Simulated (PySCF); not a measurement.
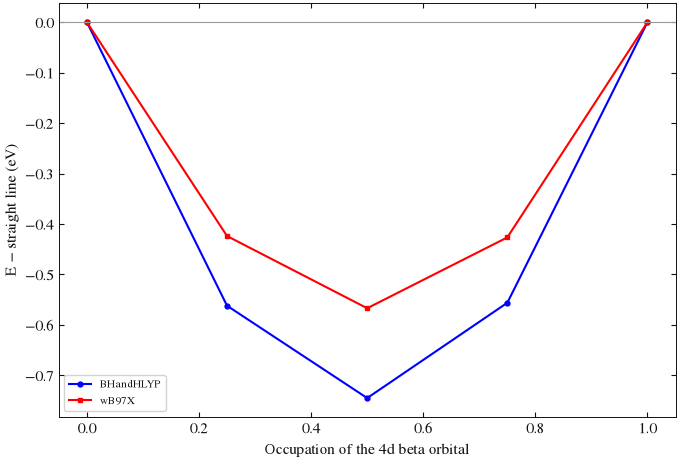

One 4d beta orbital of Ag²⁺ ([Kr] 4d⁹) is emptied in steps. The plot gives the energy less the straight line between the integer ends. PySCF, jorge-DZP-DKH, spin-free X2C-1e, unrestricted single determinants, no spin-orbit coupling.

**Describe the curvature of each method.**

BHandHLYP: convex (delocalisation error), largest departure −0.74 eV, removal energy 32.96 eV; wB97X: convex (delocalisation error), largest departure −0.57 eV, removal energy 33.09 eV. The NIST semi-empirical removal energy is 34.80 eV. The exact energy is a straight line between whole electron numbers.

Of two timed runs behind this, the shorter needed 5.8 s of wall time and the longer 6.7 s, on one thread of Arm Neoverse V1. The hosts were shared with other jobs, which can slow a run.
